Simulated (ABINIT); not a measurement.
# Band structure of CsCaH₃

CsCaH₃ (space group Pm3̄m, No. 221), a = 4.621 Å. The plot shows bands calculated in ABINIT with the LDA functional (a plane-wave cutoff of 844 eV). Dots are the computed points. Zero is the top of the valence band.

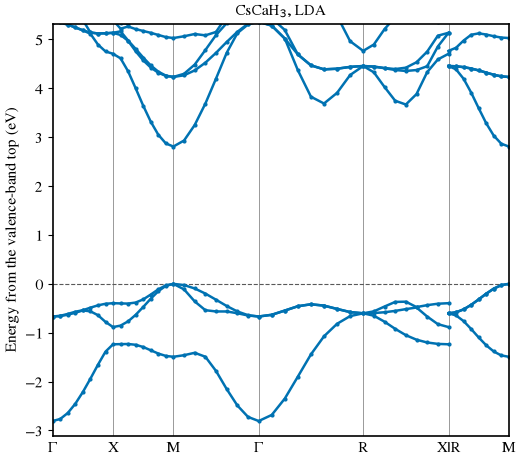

Both band edges lie at M on this path. The smallest gap on the path, 2.81 eV, is a vertical one to within 0.01 eV. The top valence bands (3 of them) reach down to −2.8 eV. Gaps from LDA tend to fall short of measured ones, often by a third or more. The run leaves out spin–orbit coupling, which splits some of these bands by up to a few tenths of an eV. Whether CsCaH₃ takes this structure at room conditions isn't tested here.

Wall times in the study that this comes from, which may hold more runs than are used here (ABINIT, LDA, CsCaH3, 5 atoms, cutoff 31 Ha), all on 4 MPI ranks of Arm Neoverse V2, shared host:

| run | k-mesh | wall time |
| --- | --- | --- |
| SCF | 4×4×4 | 12 s |
| bands | – | 32 s |

Each time is that of one step. Some steps read the files of earlier runs, which need not all be listed here.
